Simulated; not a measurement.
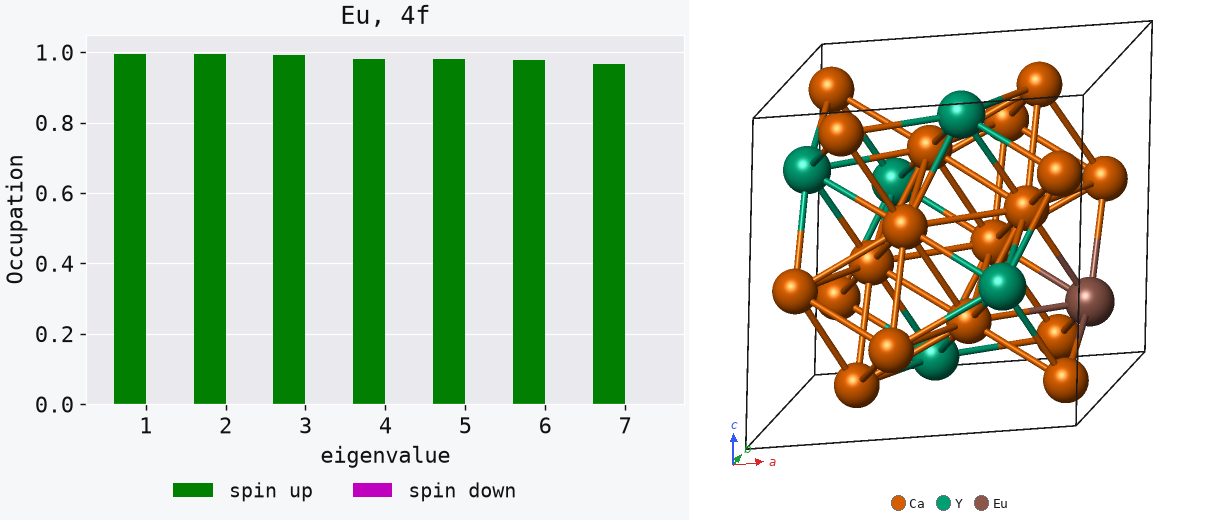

Eigenvalues of the local occupation matrix of the f shell (Löwdin-orthogonalised atomic projectors). The structure is drawn too.

System: Ca18EuY5 (alloy), 24 atoms in the cell.

Method: DFT PBE, scalar-relativistic, plane waves, PAW, spin-polarised, one k point, Γ, Gaussian smearing of 0.05 eV.

**How many states of the shell are filled, counting eigenvalues over 0.6?**

Counting eigenvalues over 0.6 as filled, Eu has 7 filled f states (f⁷), 7 up and 0 down; the eigenvalues sum to 6.9.

The run may have settled in a state above the lowest, so this need not be the ground state. The atoms aren't at rest in this cell (largest force 0.4 eV/Å), so the relaxed material can differ. The k mesh is coarse for this system. Spin-orbit coupling is left out, which matters for Eu. Open shells can settle in several states, and this one need not be the lowest.

The PBE single point behind this (24 atoms in its input) took 78 s of wall time on 8 threads of Arm Neoverse V2, with a peak memory of 1.4 GiB. The host was shared, and the program was a development build.
